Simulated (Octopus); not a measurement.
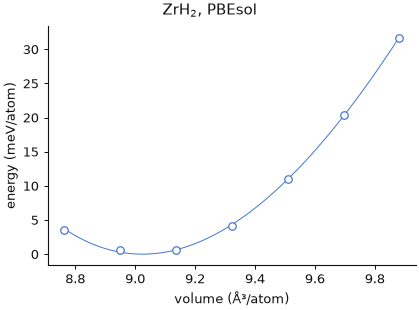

The figure shows the energy against volume for ZrH₂, space group Fm-3m (No. 225).

Structure:
```xyz
3
Lattice="0.0000 2.4092 2.4092 2.4092 0.0000 2.4092 2.4092 2.4092 0.0000" Properties=species:S:1:pos:R:3 pbc="T T T"
Zr    0.0000    0.0000    0.0000
H     1.2046    1.2046    1.2046
H     3.6138    3.6138    3.6138
```

Computed with Octopus 16.4: DFT on a real-space grid with pseudopotentials, no spin polarisation; energies at scaled volumes of the given cell, shape and fractions fixed, counted from the fit's minimum, third-order Birch-Murnaghan fit. Level: PBEsol.

- k mesh: 10×10×10
- occupations: Fermi–Dirac
- smearing width: 0.05 eV
- potentials: pseudodojo_pbesol
- program settings: grid points 24,24,24

Give the fitted equation-of-state parameters.

A third-order Birch–Murnaghan fit gives V0 = 9.02 Å³/atom, B0 = 149 GPa and B′ = 4.9.

Time and hardware: 8 timed runs behind this (PBEsol equation of state; inputs of 3 atoms) took 3.3 to 24 min of wall time each (median 3.4 min), on one thread of Arm Neoverse V2. The hosts were shared with other jobs, which can slow a run.
